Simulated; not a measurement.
**N: elastic-constant calculation (part 1 of 2)**

N (P6₃/mmc, 2 atoms in the cell), computed with DFT, PBEsol, PAW with the program's default frozen-core files, scalar-relativistic; elastic constants from stresses of strained cells, no spin polarisation.

The structure derives from a Materials Project entry. It belongs to a series of runs on one base structure; here: ions clamped, PAW files.

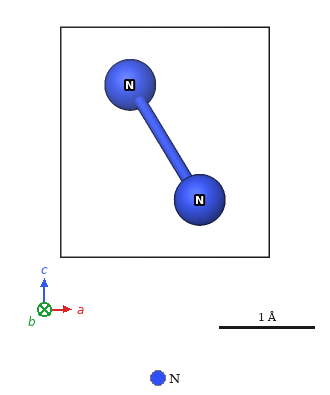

*The structure (ball-and-stick view of the cell of the calculation, along the b axis).*

Near neighbours in the crystal (not all of them lie inside the picture): N has 6 N at 1.90 Å.

## Input
```yaml
crystal:
  lattice:
    - [2.53349666476, 0.0, 0.0]
    - [-1.26674833238, 2.19407247208, 0.0]
    - [0.0, 0.0, 2.42148550141]
  atoms:
    - { symbol: "N", position: [0.666666666667, 0.333333333333, 0.25] }
    - { symbol: "N", position: [0.333333333333, 0.666666666667, 0.75] }
kpoints:
  mp_grid: { grid: [20, 20, 18] }
scf:
  occupations: { method: fermi_dirac, width: 0.1 }
hamiltonian:
  xc: pbesol
  pseudopotentials: { kind: paw }
elastic:
  mode: clamped_ion
  stencil: four_point
  amplitude: 0.003
```

Command:
```bash
dft run input.yaml --threads 1 --pin off --max-ram 2560MiB --backend cpu --events-out ev --progress --plain --runs-dir out
```

## The program's output
```
Engine: dft, aarch64-unknown-linux-gnu
Pseudopotentials: kind: paw
Pseudopotential: N, paw, valence charge 5, recommended cutoff 420 eV (normal), N.paw
Functional definition: PBEsol
  exchange = pbesol_x
  correlation = pbesol_c
Crystal: 2 atoms, lattice volume = 13.460 Å³
Basis set: ecut = 420 eV, 255 PW (Γ)
Bands: 9, of which v1, the nominal top of the filled ones, is band 5 counted from 1 (4 counted from 0)
Symmetry: 24 space group operations
Space group: P63/mmc (ITA 194), of the structure as read, at distance tolerance 2.4e-5 Å
k-points: 440 of 7200
Non-local potential: N, projectors of the file, l = 0: 2, l = 1: 2, l = 2: 1
PAW form: soft (Blöchl's): semilocal exchange-correlation on the pseudo side does not see the compensation charge
PAW frozen core: N, regenerated for the run's functional, and the local potential with it (the file was generated under x = pbe(κ = 0.804, μ = 0.2195149727645171), c = pbe(β = 0.06672455060314922))
PAW one-centre angular grid: N, 110 points (default); XC on 64 Gauss nodes
Initial density: superposition of atomic densities (neutral atoms: chi_scale 0, normalization atom), corrected by the library's trained network
Initial wavefunctions: pseudopotential atomic-orbital guess
Functional: x = pbesol(κ = 0.804, μ = 0.12345679012345678), c = pbesol(β = 0.046)
SCF iter   1: F=—  HF=-750.189672 eV  |F-HF|=—  |Δ(HF+E_count)|=         —  Δρ=1.45e-2  dr2=1.43e-2  ethr=1.77e-3  ⟨swp⟩=4.6  Hψ=24177  notcnv=0
preconditioner: auto → none  [metal: Δε(μ)=0.004 eV  Ē_g=15.142 eV  σ=0.100 eV  W_gap=0.01  n_scr=2 (ndim 8)  ℏωp=32.0 eV  f_vac=0.000  D(μ)=0.73/eV (n_scr^D=8)  sad-step TF]
SCF iter   2: F=—  HF=-750.185985 eV  |F-HF|=—  |Δ(HF+E_count)|=   3.69e-3  Δρ=7.62e-3  dr2=4.13e-3  ethr=1.43e-4  ⟨swp⟩=1.0  Hψ=7480  notcnv=0
SCF iter   3: F=—  HF=-750.184806 eV  |F-HF|=—  |Δ(HF+E_count)|=   1.18e-3  Δρ=4.31e-4  dr2=1.04e-5  ethr=4.13e-5  ⟨swp⟩=2.5  Hψ=5875  notcnv=0
SCF iter   4: F=—  HF=-750.184812 eV  |F-HF|=—  |Δ(HF+E_count)|=   5.45e-6  Δρ=5.08e-5  dr2=1.42e-7  ethr=1.04e-7  ⟨swp⟩=2.5  Hψ=5992  notcnv=0
SCF iter   5: F=—  HF=-750.184812 eV  |F-HF|=—  |Δ(HF+E_count)|=   3.91e-7  Δρ=4.14e-6  dr2=8.75e-10  ethr=1.42e-9  ⟨swp⟩=2.7  Hψ=6245  notcnv=0
SCF iter   6: F=—  HF=-750.184812 eV  |F-HF|=—  |Δ(HF+E_count)|=  2.58e-10  Δρ=3.24e-7  dr2=4.66e-12  ethr=8.75e-12  ⟨swp⟩=1.6  Hψ=4857  notcnv=0
SCF iter   7: F=-750.184812 eV  HF=-750.184812 eV  |F-HF|=1.14e-13  |Δ(HF+E_count)|=  4.32e-12  Δρ=1.79e-8  dr2=1.14e-14  ethr=1.00e-12  ⟨swp⟩=4.5  Hψ=12874  notcnv=0
SCF 1 converged in 7 iterations: F = -750.184812 eV  dr2 = 1.14e-14
  greatest PAW one-centre occupation: 0.853 electrons in one spin orbital (limit 2), on the N atom at site 1 (counted from 0), in its partial waves of l = 0
Crystal: 2 atoms, lattice volume = 13.379 Å³
Symmetry: 8 space group operations
k-points: 1110 of 7200
Initial density: handed on by an earlier stage of this run
Initial wavefunctions: those handed on with the density
iter 1 solved again at ethr=1.16e-6 eV; its pass at ethr=3.10e-3 eV (dr2=1.16e-4 eV) is discarded
SCF iter   1: F=—  HF=-750.184386 eV  |F-HF|=—  |Δ(HF+E_count)|=         —  Δρ=1.44e-3  dr2=1.14e-4  ethr=1.16e-6  ⟨swp⟩=2.2  Hψ=75513  notcnv=0
preconditioner: auto → none  [metal: Δε(μ)=0.003 eV  Ē_g=15.189 eV  σ=0.100 eV  W_gap=0.01  n_scr=2 (ndim 8)  ℏωp=32.1 eV  f_vac=0.000  D(μ)=0.72/eV (n_scr^D=8)]
SCF iter   2: F=—  HF=-750.184351 eV  |F-HF|=—  |Δ(HF+E_count)|=   3.45e-5  Δρ=4.12e-4  dr2=7.71e-6  ethr=1.14e-6  ⟨swp⟩=2.0  Hψ=13573  notcnv=0
SCF iter   3: F=—  HF=-750.184350 eV  |F-HF|=—  |Δ(HF+E_count)|=   1.35e-6  Δρ=9.73e-5  dr2=3.88e-7  ethr=7.71e-8  ⟨swp⟩=1.8  Hψ=13343  notcnv=0
SCF iter   4: F=—  HF=-750.184350 eV  |F-HF|=—  |Δ(HF+E_count)|=   4.36e-7  Δρ=7.83e-6  dr2=2.62e-9  ethr=3.88e-9  ⟨swp⟩=1.0  Hψ=9990  notcnv=0
SCF iter   5: F=—  HF=-750.184350 eV  |F-HF|=—  |Δ(HF+E_count)|=   1.39e-9  Δρ=7.27e-7  dr2=1.99e-11  ethr=2.62e-11  ⟨swp⟩=1.9  Hψ=14066  notcnv=0
SCF iter   6: F=—  HF=-750.184350 eV  |F-HF|=—  |Δ(HF+E_count)|=  9.21e-12  Δρ=7.54e-8  dr2=2.16e-13  ethr=1.99e-13 (applied; sched 1.00e-12)  ⟨swp⟩=2.2  Hψ=15488  notcnv=0
SCF iter   7: F=-750.184350 eV  HF=-750.184350 eV  |F-HF|=2.27e-13  |Δ(HF+E_count)|=  2.27e-13  Δρ=2.18e-9  dr2=2.45e-16  ethr=1.00e-12  ⟨swp⟩=3.5  Hψ=27004  notcnv=0
SCF 2 converged in 7 iterations: F = -750.184350 eV  dr2 = 2.45e-16
Crystal: 2 atoms, lattice volume = 13.541 Å³
iter 1 solved again at ethr=2.61e-10 eV; its pass at ethr=3.10e-3 eV (dr2=2.61e-8 eV) is discarded
SCF iter   1: F=—  HF=-750.184390 eV  |F-HF|=—  |Δ(HF+E_count)|=         —  Δρ=2.16e-5  dr2=2.75e-8  ethr=2.61e-10  ⟨swp⟩=3.2  Hψ=80795  notcnv=0
preconditioner: auto → none  [metal: Δε(μ)=0.002 eV  Ē_g=15.076 eV  σ=0.100 eV  W_gap=0.01  n_scr=0 (ndim 8)  ℏωp=31.9 eV  f_vac=0.000  D(μ)=0.73/eV (n_scr^D=8)]
SCF iter   2: F=—  HF=-750.184390 eV  |F-HF|=—  |Δ(HF+E_count)|=   7.12e-9  Δρ=8.46e-6  dr2=2.82e-9  ethr=2.61e-10  ⟨swp⟩=2.0  Hψ=14693  notcnv=0
SCF iter   3: F=—  HF=-750.184390 eV  |F-HF|=—  |Δ(HF+E_count)|=  1.19e-10  Δρ=1.91e-6  dr2=1.08e-10  ethr=2.82e-11  ⟨swp⟩=2.0  Hψ=15532  notcnv=0
SCF iter   4: F=—  HF=-750.184390 eV  |F-HF|=—  |Δ(HF+E_count)|=  6.30e-11  Δρ=2.39e-7  dr2=1.94e-12  ethr=1.08e-12  ⟨swp⟩=1.0  Hψ=9990  notcnv=0
SCF iter   5: F=-750.184390 eV  HF=-750.184390 eV  |F-HF|=1.14e-13  |Δ(HF+E_count)|=  1.48e-12  Δρ=1.28e-8  dr2=6.81e-15  ethr=1.00e-12  ⟨swp⟩=4.0  Hψ=31424  notcnv=0
SCF 3 converged in 5 iterations: F = -750.184390 eV  dr2 = 6.81e-15
Crystal: 2 atoms, lattice volume = 13.501 Å³
SCF iter   1: F=—  HF=-750.184707 eV  |F-HF|=—  |Δ(HF+E_count)|=         —  Δρ=1.44e-6  dr2=3.56e-11  ethr=1.00e-12  ⟨swp⟩=8.8  Hψ=82693  notcnv=0
preconditioner: auto → none  [metal: Δε(μ)=0.004 eV  Ē_g=15.104 eV  σ=0.100 eV  W_gap=0.01  n_scr=2 (ndim 8)  ℏωp=32.0 eV  f_vac=0.000  D(μ)=0.73/eV (n_scr^D=8)]
SCF iter   2: F=—  HF=-750.184707 eV  |F-HF|=—  |Δ(HF+E_count)|=  8.16e-11  Δρ=6.81e-7  dr2=6.11e-12  ethr=3.56e-13 (applied; sched 1.00e-12)  ⟨swp⟩=1.0  Hψ=18942  notcnv=0
SCF iter   3: F=—  HF=-750.184707 eV  |F-HF|=—  |Δ(HF+E_count)|=  2.82e-11  Δρ=9.25e-8  dr2=1.16e-13  ethr=6.11e-14 (applied; sched 1.00e-12)  ⟨swp⟩=2.0  Hψ=15537  notcnv=0
SCF iter   4: F=-750.184707 eV  HF=-750.184707 eV  |F-HF|=3.41e-13  |Δ(HF+E_count)|=  5.68e-13  Δρ=9.51e-9  dr2=1.65e-15  ethr=1.00e-12  ⟨swp⟩=3.3  Hψ=26246  notcnv=0
SCF 4 converged in 4 iterations: F = -750.184707 eV  dr2 = 1.65e-15
Crystal: 2 atoms, lattice volume = 13.420 Å³
SCF iter   1: F=—  HF=-750.184707 eV  |F-HF|=—  |Δ(HF+E_count)|=         —  Δρ=2.09e-6  dr2=8.20e-11  ethr=1.00e-12  ⟨swp⟩=8.9  Hψ=81790  notcnv=0
preconditioner: auto → none  [metal: Δε(μ)=0.001 eV  Ē_g=15.161 eV  σ=0.100 eV  W_gap=0.00  n_scr=2 (ndim 8)  ℏωp=32.1 eV  f_vac=0.000  D(μ)=0.73/eV (n_scr^D=8)]
SCF iter   2: F=—  HF=-750.184707 eV  |F-HF|=—  |Δ(HF+E_count)|=  1.41e-10  Δρ=9.73e-7  dr2=1.19e-11  ethr=8.20e-13 (applied; sched 1.00e-12)  ⟨swp⟩=1.0  Hψ=18960  notcnv=0
SCF iter   3: F=—  HF=-750.184707 eV  |F-HF|=—  |Δ(HF+E_count)|=  5.26e-11  Δρ=1.96e-7  dr2=5.13e-13  ethr=1.19e-13 (applied; sched 1.00e-12)  ⟨swp⟩=2.1  Hψ=15949  notcnv=0
SCF iter   4: F=-750.184707 eV  HF=-750.184707 eV  |F-HF|=0.00e0  |Δ(HF+E_count)|=  2.50e-12  Δρ=6.66e-9  dr2=1.44e-15  ethr=1.00e-12  ⟨swp⟩=4.0  Hψ=30888  notcnv=0
SCF 5 converged in 4 iterations: F = -750.184707 eV  dr2 = 1.44e-15
iter 1 solved again at ethr=8.44e-7 eV; its pass at ethr=3.10e-3 eV (dr2=8.44e-5 eV) is discarded
SCF iter   1: F=—  HF=-750.183500 eV  |F-HF|=—  |Δ(HF+E_count)|=         —  Δρ=1.03e-3  dr2=8.45e-5  ethr=8.44e-7  ⟨swp⟩=2.4  Hψ=30174  notcnv=0
preconditioner: auto → none  [metal: Δε(μ)=0.008 eV  Ē_g=15.189 eV  σ=0.100 eV  W_gap=0.02  n_scr=0 (ndim 8)  ℏωp=32.1 eV  f_vac=0.000  D(μ)=0.72/eV (n_scr^D=8)]
SCF iter   2: F=—  HF=-750.183474 eV  |F-HF|=—  |Δ(HF+E_count)|=   2.54e-5  Δρ=3.90e-4  dr2=1.09e-5  ethr=8.44e-7  ⟨swp⟩=2.1  Hψ=6162  notcnv=0
SCF iter   3: F=—  HF=-750.183472 eV  |F-HF|=—  |Δ(HF+E_count)|=   1.88e-6  Δρ=5.73e-5  dr2=1.27e-7  ethr=1.09e-7  ⟨swp⟩=2.4  Hψ=6225  notcnv=0
SCF iter   4: F=—  HF=-750.183472 eV  |F-HF|=—  |Δ(HF+E_count)|=   3.37e-8  Δρ=1.24e-6  dr2=6.99e-11  ethr=1.27e-9  ⟨swp⟩=1.0  Hψ=3964  notcnv=0
SCF iter   5: F=—  HF=-750.183472 eV  |F-HF|=—  |Δ(HF+E_count)|=  1.96e-11  Δρ=1.74e-7  dr2=1.09e-12  ethr=6.99e-13 (applied; sched 1.00e-12)  ⟨swp⟩=2.3  Hψ=6256  notcnv=0
SCF iter   6: F=-750.183472 eV  HF=-750.183472 eV  |F-HF|=0.00e0  |Δ(HF+E_count)|=  3.41e-13  Δρ=9.12e-9  dr2=9.46e-15  ethr=1.00e-12  ⟨swp⟩=4.0  Hψ=12408  notcnv=0
SCF 6 converged in 6 iterations: F = -750.183472 eV  dr2 = 9.46e-15
iter 1 solved again at ethr=2.76e-10 eV; its pass at ethr=3.10e-3 eV (dr2=2.76e-8 eV) is discarded
SCF iter   1: F=—  HF=-750.183503 eV  |F-HF|=—  |Δ(HF+E_count)|=         —  Δρ=2.64e-5  dr2=4.30e-8  ethr=2.76e-10  ⟨swp⟩=3.1  Hψ=31778  notcnv=0
preconditioner: auto → none  [metal: Δε(μ)=0.009 eV  Ē_g=15.075 eV  σ=0.100 eV  W_gap=0.02  n_scr=2 (ndim 8)  ℏωp=31.9 eV  f_vac=0.000  D(μ)=0.73/eV (n_scr^D=8)]
SCF iter   2: F=—  HF=-750.183503 eV  |F-HF|=—  |Δ(HF+E_count)|=   1.12e-8  Δρ=1.01e-5  dr2=5.35e-9  ethr=2.76e-10  ⟨swp⟩=2.2  Hψ=6202  notcnv=0
SCF iter   3: F=—  HF=-750.183503 eV  |F-HF|=—  |Δ(HF+E_count)|=  6.22e-10  Δρ=1.19e-6  dr2=3.50e-11  ethr=5.35e-11  ⟨swp⟩=2.2  Hψ=6226  notcnv=0
SCF iter   4: F=-750.183503 eV  HF=-750.183503 eV  |F-HF|=3.41e-13  |Δ(HF+E_count)|=  4.09e-11  Δρ=5.17e-8  dr2=9.20e-14  ethr=1.00e-12  ⟨swp⟩=3.2  Hψ=15259  notcnv=0
SCF 7 converged in 4 iterations: F = -750.183503 eV  dr2 = 9.20e-14
SCF iter   1: F=—  HF=-750.184478 eV  |F-HF|=—  |Δ(HF+E_count)|=         —  Δρ=1.29e-6  dr2=2.09e-11  ethr=1.00e-12  ⟨swp⟩=8.2  Hψ=31879  notcnv=0
preconditioner: auto → none  [metal: Δε(μ)=0.002 eV  Ē_g=15.104 eV  σ=0.100 eV  W_gap=0.00  n_scr=2 (ndim 8)  ℏωp=32.0 eV  f_vac=0.000  D(μ)=0.73/eV (n_scr^D=8)]
SCF iter   2: F=—  HF=-750.184478 eV  |F-HF|=—  |Δ(HF+E_count)|=  6.65e-11  Δρ=6.43e-7  dr2=4.93e-12  ethr=2.09e-13 (applied; sched 1.00e-12)  ⟨swp⟩=1.0  Hψ=7526  notcnv=0
SCF iter   3: F=-750.184478 eV  HF=-750.184478 eV  |F-HF|=2.27e-13  |Δ(HF+E_count)|=  2.31e-11  Δρ=1.58e-8  dr2=4.08e-15  ethr=1.00e-12  ⟨swp⟩=2.1  Hψ=14159  notcnv=0
SCF 8 converged in 3 iterations: F = -750.184478 eV  dr2 = 4.08e-15
```

The PBEsol elastic-constant run behind this (2 atoms in its input) took 80 s (wall time) on one thread of Arm Neoverse V2, with a peak memory of 0.53 GiB. The host was shared, and the program was a development build.
